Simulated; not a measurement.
## A low-energy model for TaAgO3 (Pm-3m): bands, U and J

How strongly is the local Coulomb interaction screened in TaAgO3 (Pm-3m)?

Method: non-magnetic LDA, then constrained RPA, plane waves, PAW.

## 1. The structure

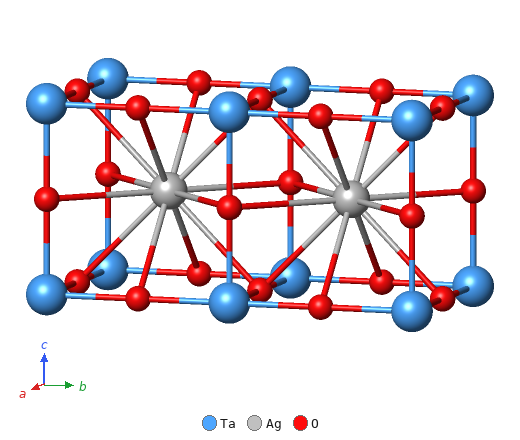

The starting structure, seen slightly off an axis (tantalum blue, silver light grey, oxygen red). 1×2×1 cells are drawn. Some periodic images of atoms are drawn too.

The cell and positions are those that the Materials Project relaxed with its own functionals (PBE, PBE+U or r2SCAN), kept fixed. The program's search for lower electronic states was switched off, so nothing shows that the state found is the lowest. Spin-orbit coupling is left out unless a step names it. The default PAW set here is soft_2. Its files were made with PBE.

## 2. LDA bands and orbital weights

This step: DFT, LDA, plane waves, PAW.

The input, input.yaml:

```yaml
crystal:
  lattice:
    - [0.0, -3.99937, 0.0]
    - [0.0, 0.0, 3.99937]
    - [-3.99937, 0.0, 0.0]
  atoms:
    - { symbol: Ta, position: [0.0, 0.0, 0.0] }
    - { symbol: Ag, position: [0.5, 0.5, 0.5] }
    - { symbol: O, position: [0.0, 0.0, 0.5] }
    - { symbol: O, position: [0.0, 0.5, 0.0] }
    - { symbol: O, position: [0.5, 0.0, 0.0] }
kpoints:
  mp_grid: { grid: [6, 6, 6] }
  band_path:
    path:
      - [[0.0, 0.0, 0.0], [0.0, 0.5, 0.0], [0.5, 0.5, 0.0], [0.0, 0.0, 0.0], [0.5, 0.5, 0.5], [0.0, 0.5, 0.0]]
      - [[0.5, 0.5, 0.5], [0.5, 0.5, 0.0]]
    npoints: 10
hamiltonian:
  xc: lda
scf:
  occupations: { method: gaussian, width: 0.08 }
  n_extra_bands: 24
  max_iter: 150
  lower_state_search: "off"
output:
  eigenvalues: true
  forces: true
  stress: true
  fatbands: true
  write_density: true
  write_potential: true
  elf: true
  volumetric_format: npy
```

Started as:

```bash
$ dft run input.yaml --threads 4 --pin off --max-ram 9216MiB --backend cpu --events-out ev --progress --plain --runs-dir out
```

Numbers of over 12 decimals in the logs are rounded to 6 here.

The program printed:

```text
scf.n_extra_bands = 24 over 25 filled bands (N_el = 50.0): the run solves 49 bands
Engine: dft, aarch64-unknown-linux-gnu
Pseudopotentials: kind: paw
Pseudopotential: Ta, paw, valence charge 13, recommended cutoff 420 eV (normal), Ta.paw
Pseudopotential: Ag, paw, valence charge 19, recommended cutoff 420 eV (normal), Ag.paw
Pseudopotential: O, paw, valence charge 6, recommended cutoff 420 eV (normal), O.paw
Functional definition: SPW92
  exchange = slater_x
  correlation = pw_c
Crystal: 5 atoms, lattice volume = 63.970 Å³
Basis set: ecut = 420 eV, 1237 PW (Γ)
Bands: 49, of which v1, the nominal top of the filled ones, is band 25 counted from 1 (24 counted from 0)
Symmetry: 48 space group operations
Space group: Pm-3m (ITA 221), of the structure as read, at distance tolerance 4.0e-5 Å
k-points: 20 of 216
Non-local potential: Ta, projectors of the file, l = 0: 3, l = 1: 2, l = 2: 2, l = 3: 1
Non-local potential: Ag, projectors of the file, l = 0: 3, l = 1: 2, l = 2: 2, l = 3: 1
Non-local potential: O, projectors of the file, l = 0: 2, l = 1: 2, l = 2: 1
PAW form: soft (Blöchl's): semilocal exchange-correlation on the pseudo side does not see the compensation charge
PAW frozen core: Ta, regenerated for the run's functional, and the local potential with it (the file was generated under x = pbe(κ = 0.804, μ = 0.219515), c = pbe(β = 0.066725))
PAW frozen core: Ag, regenerated for the run's functional, and the local potential with it (the file was generated under x = pbe(κ = 0.804, μ = 0.219515), c = pbe(β = 0.066725))
PAW frozen core: O, regenerated for the run's functional, and the local potential with it (the file was generated under x = pbe(κ = 0.804, μ = 0.219515), c = pbe(β = 0.066725))
PAW one-centre angular grid: Ta, 590 points (default); XC on 64 Gauss nodes
PAW one-centre angular grid: Ag, 590 points (default); XC on 64 Gauss nodes
PAW one-centre angular grid: O, 110 points (default); XC on 64 Gauss nodes
Initial density: superposition of atomic densities (neutral atoms: chi_scale 0, normalization atom), corrected by the library's trained network
Initial wavefunctions: pseudopotential atomic-orbital guess
Functional: x = slater, c = lda
SCF iter   1: F=—  HF=-18808.690736 eV  |F-HF|=—  |Δ(HF+E_count)|=         —  Δρ=2.03e-2  dr2=2.52e-1  ethr=1.77e-3  ⟨swp⟩=5.6  Hψ=4196  notcnv=0  defer=148
preconditioner: auto → Resta (q_TF=auto, 2.619 Å⁻¹)  ε∞=2.9  [insulator: Δε(μ)=1.288 eV  Ē_g=19.779 eV  σ=0.080 eV  W_gap=1.00  n_scr=18 (ndim 8)  ℏωp=27.1 eV  f_vac=0.006  D(μ)=0.00/eV (n_scr^D=0)  ε∞_Penn≈2.9]
SCF iter   2: F=—  HF=-18808.644265 eV  |F-HF|=—  |Δ(HF+E_count)|=   4.65e-2  Δρ=9.21e-3  dr2=5.75e-2  ethr=5.04e-4  ⟨swp⟩=1.9  Hψ=1213  notcnv=0  defer=319
SCF iter   3: F=—  HF=-18808.631149 eV  |F-HF|=—  |Δ(HF+E_count)|=   1.31e-2  Δρ=1.57e-3  dr2=1.59e-3  ethr=1.15e-4  ⟨swp⟩=2.0  Hψ=974  notcnv=0  defer=319
SCF iter   4: F=—  HF=-18808.630735 eV  |F-HF|=—  |Δ(HF+E_count)|=   4.13e-4  Δρ=3.59e-4  dr2=6.19e-5  ethr=3.17e-6  ⟨swp⟩=2.2  Hψ=938  notcnv=0  defer=319
SCF iter   5: F=—  HF=-18808.630699 eV  |F-HF|=—  |Δ(HF+E_count)|=   3.69e-5  Δρ=4.70e-5  dr2=7.03e-7  ethr=1.24e-7  ⟨swp⟩=2.6  Hψ=1062  notcnv=0  defer=319
SCF iter   6: F=-18808.630699 eV  HF=-18808.630699 eV  |F-HF|=3.44e-9  |Δ(HF+E_count)|=   1.95e-7  Δρ=5.52e-6  dr2=2.03e-8  ethr=2.00e-10  ⟨swp⟩=14.6  Hψ=7048  notcnv=0
SCF 1 converged in 6 iterations: F = -18808.630699 eV  dr2 = 2.03e-8
  greatest PAW one-centre occupation: 1.002 electrons in one spin orbital (limit 2), on the Ag atom at site 1 (counted from 0), in its partial waves of l = 0
NSCF: frozen V_eff on 62 k-points
SCF converged after 6 iterations
Free energy (F): -18808.630699 eV
Harris-Foulkes:  -18808.630699 eV  (|F-HF|=3.44e-9)
Internal energy: -18808.630699 eV  (E = F + TS)
E sigma→0 (E₀):  -18808.630699 eV
Fermi energy:    10.880170 eV
--- Per-component energies (eV) ---
  E_band       = -494.350481
  E_kinetic    = 1408.327285
  E_local      = -4206.355336  (includes V_loc(G=0)·N_el)
  E_nonlocal   = 260.430143
  E_hartree    = 1700.603541
  E_xc         = -612.235362
  E_vxc        = -710.831975  (∫ρ·V_xc dr)
  E_paw        = -12364.087118  (= ΣΔE_a)
  E_vpaw       = -647.136923  (= ΣTr[D̂ρ^β])
  E_aug_tail   = 0.007785  (compensation charges beyond the density's cutoff)
  E_ewald      = -4996.596111
  E_core_change = 1.274475  (= ΣΔE_core)
  E_smearing   = -0.000000  (= −TS)
  E_closure    = -0.000000  (closes the sum)
  Σ components = -18808.630699   (vs F -18808.630699, Δ=0.00e0)
--- Forces (eV/Å), atoms counted from 1 ---
  atom   1  Ta    -0.00000000    -0.00000000     0.00000000
  atom   2  Ag    -0.00000000     0.00000000    -0.00000000
  atom   3  O      0.00000000     0.00000000     0.00000000
  atom   4  O     -0.00000000     0.00000000     0.00000000
  atom   5  O     -0.00000000     0.00000000    -0.00000000
  max |Σ_I F_I| component: 1.12e-28 eV/Å
--- Stress (GPa, compression-positive) ---
      -12.621024       0.000000       0.000000
        0.000000     -12.621024       0.000000
        0.000000       0.000000     -12.621024
  P = ⅓ Tr σ = -12.6210 GPa (-126.210 kbar)
--- Band table (eV; the first three rows and the last of 20) ---
  k-point 0: bands = [... 21 lower, 8.7692, 9.0410, 9.0410, 9.0410, 11.6180, 12.2290, 12.2290, 12.2290, ... 20 higher]
  k-point 1: bands = [... 21 lower, 8.8351, 9.2802, 9.2871, 9.2871, 12.1896, 12.2852, 12.9162, 12.9162, ... 20 higher]
  k-point 2: bands = [... 21 lower, 8.6785, 9.7361, 9.7691, 9.7691, 12.1091, 13.6477, 14.1290, 14.1290, ... 20 higher]
  k-point 19: bands = [... 21 lower, 8.8538, 9.8099, 9.8099, 9.8099, 13.2870, 16.1153, 16.1153, 16.1153, ... 20 higher]
```

The job ended after 4.7 s (4 threads of Arm Neoverse V1, shared host; peak memory 0.41 GiB).

This step gave:

```
pressure             : -12.62 GPa
filled bands         : 25
gap                  : 1.480 eV
valence top at       : M
conduction bottom at : Γ
least direct gap     : 2.103 eV
```

The gap is indirect, with the least direct gap 0.62 eV higher. The pressure of -13 GPa says that this functional would shrink the cell; it is kept.

The electronic bands at the labelled points (eV, zero at the Fermi level):

```
    point  band 22  band 23  band 24  band 25  band 26  band 27  band 28  band 29
        Γ    -2.11    -1.84    -1.84    -1.84     0.74     1.35     1.35     1.35
        X    -2.12    -0.98    -0.92    -0.92     1.19     3.83     3.83     3.97
        M    -2.03    -1.31    -1.31    -0.74     3.89     3.89     4.22     5.30
        Γ    -2.11    -1.84    -1.84    -1.84     0.74     1.35     1.35     1.35
        R    -2.03    -1.07    -1.07    -1.07     2.41     5.24     5.24     5.24
        X    -2.12    -0.98    -0.92    -0.92     1.19     3.83     3.83     3.97
jump to R    -2.03    -1.07    -1.07    -1.07     2.41     5.24     5.24     5.24
        M    -2.03    -1.31    -1.31    -0.74     3.89     3.89     4.22     5.30
```

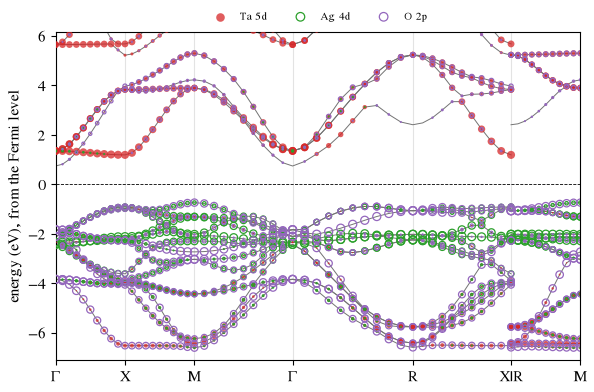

Electronic bands along the path; dots are coloured as in the legend, and their area grows with the weight.

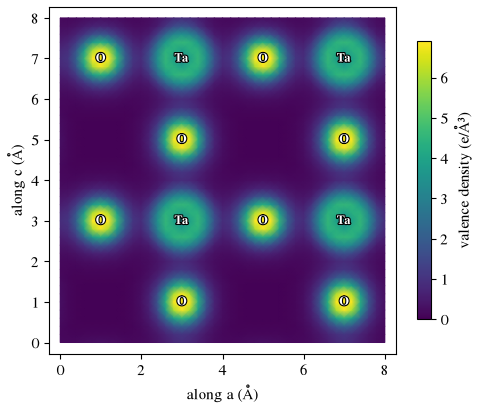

Valence density in the ac plane at fractional y = 0.000, with atoms of Ta and O within 0.2 Å of it. It is the smooth field of the valence electrons, not physical close to the nuclei. The map starts off the cell's origin, so that atoms lie inside it.

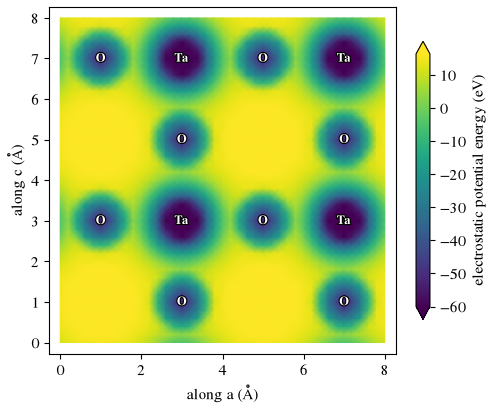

Electrostatic potential energy in the ac plane at fractional y = 0.000, with atoms of Ta and O within 0.2 Å of it. With pseudopotentials it is smooth inside the atoms' cores, unlike the true potential. The map starts off the cell's origin, so that atoms lie inside it.

## 3. Constrained RPA: Ag d + anion p, bands v14 to v1, 4×4×4 mesh, medium accuracy

Constrained RPA screens the interaction with every transition except those inside the target bands, which a later many-body model would treat itself.

This step: constrained RPA on LDA, plane waves, PAW.

input.yaml, the sections that differ from step 2:

```yaml
kpoints:
  mp_grid: { grid: [6, 6, 6] }
output:
  crpa:
    kmesh: [4, 4, 4]
    target_bands: [v14, v1]
    projections: [{ species: Ag, l: d, shell: 4 }, { species: O, l: p, shell: 2 }]
  local_orbitals:
    kmesh: [8, 8, 8]
    orbitals: [{ species: Ag, l: d, shell: 4 }, { species: O, l: p, shell: 2 }]
    window: { bands: [v14, v1] }
    seedname: lo
# crystal, hamiltonian, scf: as in step 2
```

The program printed:

```text
[...]
Crystal: 5 atoms, lattice volume = 63.970 Å³
Basis set: ecut = 420 eV, 1237 PW (Γ)
Bands: 49, of which v1, the nominal top of the filled ones, is band 25 counted from 1 (24 counted from 0)
[... 1 set-up line as in the run before ...]
[...]
k-points: 20 of 216
[...]
SCF iter   1: F=—  HF=-18808.690737 eV  |F-HF|=—  |Δ(HF+E_count)|=         —  Δρ=2.03e-2  dr2=2.52e-1  ethr=1.77e-3  ⟨swp⟩=5.6  Hψ=4196  notcnv=0  defer=148
[...]
SCF iter   6: F=-18808.630699 eV  HF=-18808.630699 eV  |F-HF|=3.48e-9  |Δ(HF+E_count)|=   1.95e-7  Δρ=5.57e-6  dr2=2.07e-8  ethr=2.00e-10  ⟨swp⟩=8.7  Hψ=4653  notcnv=0
SCF 1 converged in 6 iterations: F = -18808.630699 eV  dr2 = 2.07e-8
[...]
NSCF: frozen V_eff on 38 k-points
[...]
cRPA screening: q 1/64
cRPA screening: q 2/64
cRPA screening: q 8/64 (q-point 3)
cRPA screening: q 11/64 (q-point 6)
cRPA screening: q 17/64 (q-point 7)
cRPA screening: q 29/64 (q-point 8)
cRPA screening: q 35/64 (q-point 11)
cRPA screening: q 38/64 (q-point 22)
cRPA screening: q 40/64 (q-point 23)
cRPA screening: q 46/64 (q-point 24)
cRPA screening: q 52/64 (q-point 27)
cRPA screening: q 58/64 (q-point 28)
cRPA screening: q 64/64 (q-point 43)
SCF converged after 6 iterations
Free energy (F): -18808.630699 eV
[...]
Internal energy: -18808.630699 eV  (E = F + TS)
E sigma→0 (E₀):  -18808.630699 eV
Fermi energy:    10.880170 eV
[...]
--- Band table (eV; the first three rows and the last of 20) ---
  k-point 0: bands = [... 21 lower, 8.7692, 9.0410, 9.0410, 9.0410, 11.6180, 12.2290, 12.2290, 12.2290, ... 20 higher]
  k-point 1: bands = [... 21 lower, 8.8351, 9.2802, 9.2871, 9.2871, 12.1896, 12.2852, 12.9162, 12.9162, ... 20 higher]
  k-point 2: bands = [... 21 lower, 8.6785, 9.7361, 9.7691, 9.7691, 12.1091, 13.6477, 14.1290, 14.1290, ... 20 higher]
  k-point 19: bands = [... 21 lower, 8.8538, 9.8099, 9.8099, 9.8099, 13.2870, 16.1153, 16.1153, 16.1153, ... 20 higher]
--- cRPA (band scheme, projected local orbitals): target bands 12..25 (1-based), 14 Wannier function(s), 4×4×4 mesh, 50 bands' worth read of 55 solved, ecut_chi 136.0 eV, v(q+G=0) probe_charge, pair densities all_electron ---
  bands read: the sum over 50 bands ends inside a degenerate multiplet in 1 slot, whose members it reads at an even weight; the widest, k=0: bands 49 to 51 (counted from 1) at 2/3 each
  χ-basis size per q: N_G = 208..251
  window electrons = 28.0000, filled by tetrahedron_uncorrected; constrained ε̄⁻¹(q = 0, 0) head = 0.138285; min gauge Gram eig = 0.5620
  Kanamori averages over each shell's own Wannier functions (sites counted from 0, functions from 1):
  Each shell's averages of U are screened by what lies outside the whole window alone: parameters of one model of all the shells.
    Site 1, 4D, 5 of 5 d orbitals (Wannier functions 1, 2, 3, 4, 5; wannier90's mr 1, 2, 3, 4, 5):
      screened: U = 6.2312 eV, U' = 5.1315 eV, J = 0.5506 eV
      screened, to within: U = 1.9e-2 eV, U' = 1.9e-2 eV, J = 7.9e-4 eV
      bare: V = 18.7743 eV, V' = 17.3426 eV, J = 0.7171 eV
    Site 2, 2P, 3 of 3 p orbitals (Wannier functions 6, 7, 8; wannier90's mr 1, 2, 3):
      screened: U = 3.9947 eV, U' = 2.9158 eV, J = 0.5716 eV
      screened, to within: U = 6.8e-3 eV, U' = 6.7e-3 eV, J = 8.2e-4 eV
      bare: V = 16.7591 eV, V' = 15.2611 eV, J = 0.7756 eV
    Site 3, 2P, 3 of 3 p orbitals (Wannier functions 9, 10, 11; wannier90's mr 1, 2, 3):
      screened: U = 3.9947 eV, U' = 2.9158 eV, J = 0.5716 eV
      screened, to within: U = 6.8e-3 eV, U' = 6.7e-3 eV, J = 8.2e-4 eV
      bare: V = 16.7591 eV, V' = 15.2611 eV, J = 0.7756 eV
    Site 4, 2P, 3 of 3 p orbitals (Wannier functions 12, 13, 14; wannier90's mr 1, 2, 3):
      screened: U = 3.9947 eV, U' = 2.9158 eV, J = 0.5716 eV
      screened, to within: U = 6.8e-3 eV, U' = 6.7e-3 eV, J = 8.2e-4 eV
      bare: V = 16.7591 eV, V' = 15.2611 eV, J = 0.7756 eV
  Hermiticity witness max|P − P†| over intra, direct and exchange elements: 1.60e-14 eV (screened), 3.55e-15 eV (bare)
  Reality witness max|Im| over intra, direct and exchange elements: 6.02e-9 eV (screened), 8.75e-13 eV (bare)
```

Run time: 3.2 min. Hardware: 4 threads; peak memory 0.77 GiB.

This step gave:

```
U                                                 : 6.231 eV
U prime (inter-orbital)                           : 5.131 eV
J                                                 : 0.5506 eV
bare V                                            : 18.77 eV
bare J                                            : 0.7171 eV
stated bound on U                                 : 0.01806 eV
U over bare V                                     : 0.3319
electrons in the window                           : 28
head of the constrained inverse dielectric matrix : 0.1383
least eigenvalue of the projection's overlap      : 0.5620
target functions                                  : 14
bands in the sums                                 : 50
r.m.s. miss of the model bands                    : 5.38e-4 eV
width of the target bands                         : 5.875 eV
weight of the projected orbitals in the window    : 0.8868
```

On the Ag d shell, screening brings the on-site interaction from 18.8 eV down to U = 6.23 eV.

Kanamori averages over each shell's functions. Crpa shells, by row:

| site | element | shell | orbitals | U (eV) | U' (eV) | J (eV) | bare V (eV) | bare V' (eV) | bare J (eV) | bound on U (eV) |
| --- | --- | --- | --- | --- | --- | --- | --- | --- | --- | --- |
| 2 | Ag | 4D | 5 | 6.231 | 5.131 | 0.5506 | 18.77 | 17.34 | 0.7171 | 0.01806 |
| 3 | O | 2P | 3 | 3.995 | 2.916 | 0.5716 | 16.76 | 15.26 | 0.7756 | 0.006741 |
| 4 | O | 2P | 3 | 3.995 | 2.916 | 0.5716 | 16.76 | 15.26 | 0.7756 | 0.006741 |
| 5 | O | 2P | 3 | 3.995 | 2.916 | 0.5716 | 16.76 | 15.26 | 0.7756 | 0.006741 |

Projected local orbitals of the target window. Electronic bands along the path, in eV, zero at the Fermi level; # counts the bands kept:

```csv
point,#11,#12,#13,#14
Γ,-2.11,-1.84,-1.84,-1.84
X,-2.12,-0.98,-0.92,-0.92
M,-2.03,-1.31,-1.31,-0.74
Γ,-2.11,-1.84,-1.84,-1.84
R,-2.03,-1.07,-1.07,-1.07
X,-2.12,-0.98,-0.92,-0.92
jump to R,-2.03,-1.07,-1.07,-1.07
M,-2.03,-1.31,-1.31,-0.74
```

The same for Kohn-Sham, solved directly:

```
point    #11    #12    #13    #14
    Γ  -2.11  -1.84  -1.84  -1.84
    X  -2.12  -0.98  -0.92  -0.92
    M  -2.03  -1.31  -1.31  -0.74
    Γ  -2.11  -1.84  -1.84  -1.84
    R  -2.03  -1.07  -1.07  -1.07
    X  -2.12  -0.98  -0.92  -0.92
    R  -2.03  -1.07  -1.07  -1.07
    M  -2.03  -1.31  -1.31  -0.74
```

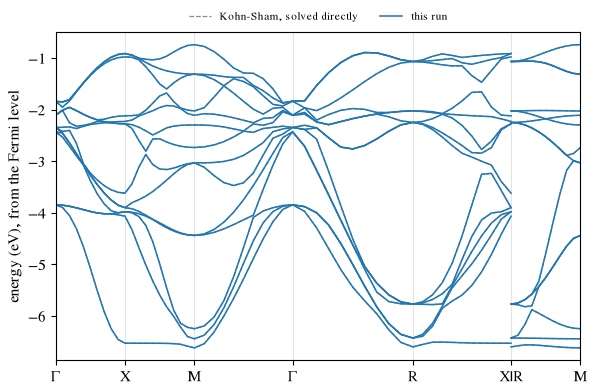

Electronic bands along the path; dashed: Kohn-Sham, solved directly.

Onsite levels, by row:

```
   orbital  level less Fermi level (eV)
   Ag2 dz2                       -2.199
   Ag2 dxz                       -2.217
   Ag2 dyz                       -2.217
Ag2 dx2-y2                       -2.199
   Ag2 dxy                       -2.217
     O3 pz                       -3.207
     O3 px                        -4.69
     O3 py                       -3.207
     O4 pz                        -4.69
     O4 px                       -3.207
     O4 py                       -3.207
     O5 pz                       -3.207
     O5 px                       -3.207
     O5 py                        -4.69
```

Largest distinct elements between sites. Hoppings, by row:

| from | to | cell | distance (Å) | t (eV) |
| --- | --- | --- | --- | --- |
| O3 px | O3 px | 0 0 -1 | 3.999 | 0.9378 |
| O4 py | O5 pz | 0 1 0 | 2.828 | -0.6439 |
| O3 py | Ag2 dyz | -1 0 0 | 2.828 | -0.3303 |
| O3 pz | Ag2 dx2-y2 | -1 0 0 | 2.828 | 0.2111 |
| O5 pz | O5 pz | -1 0 0 | 3.999 | 0.2083 |
| O3 py | Ag2 dz2 | 0 -1 0 | 2.828 | 0.1857 |
| O4 py | Ag2 dz2 | -1 0 0 | 2.828 | 0.1799 |
| O4 px | O5 px | 0 1 0 | 2.828 | -0.1646 |
| O4 pz | O5 pz | 0 0 0 | 2.828 | 0.1514 |
| O5 py | Ag2 dyz | 0 -1 0 | 2.828 | -0.1119 |
| Ag2 dx2-y2 | O4 px | 1 0 0 | 2.828 | -0.1106 |
| Ag2 dx2-y2 | O3 py | 1 0 0 | 2.828 | 0.1005 |

## 4. What came out

```json
{"Ag d + anion p": "U 6.23 eV, U′ 5.13 eV, J 0.55 eV, bare V 18.8 eV", "method": "constrained RPA on non-magnetic LDA, 4×4×4 mesh, static; search for lower states off"}
```

What this shows: For Ag d + anion p, screening cuts the on-site interaction from 18.77 eV to 6.23 eV (33 %), while J goes only from 0.72 eV to 0.55 eV: the monopole is screened far more than the multipoles. U − 2J differs from U′ by −0.001 eV, so the Kanamori relation holds well. The window Ag d + anion p is full, so it holds no transition to leave out and its U is the fully screened RPA value. The parent state is non-magnetic and the interaction static (zero frequency); U depends on the window and the orbitals, so it belongs to this model alone. Spin-orbit coupling, which is strong for atoms this heavy, is left out. A window that holds the anion p bands defines a model with explicit ligands; its U belongs to that model and is not the U of DFT+U.

[Paths, hosts, dates, memory and timing lines, banners, echoed tables and standing remarks are left out of the program output.]

[Logs are printed without paths, hosts, clocks, repeated set-up lines and the standing remarks that a program may print on its own settings, such as how far it seeks lower states.]

[Runs of the session that timed out or met a known fault of the program may be left out.]

[Hosts, paths, dates, database ids (printed as entryN), source tags and the programs' standing remarks are cut or masked in the printed files.]
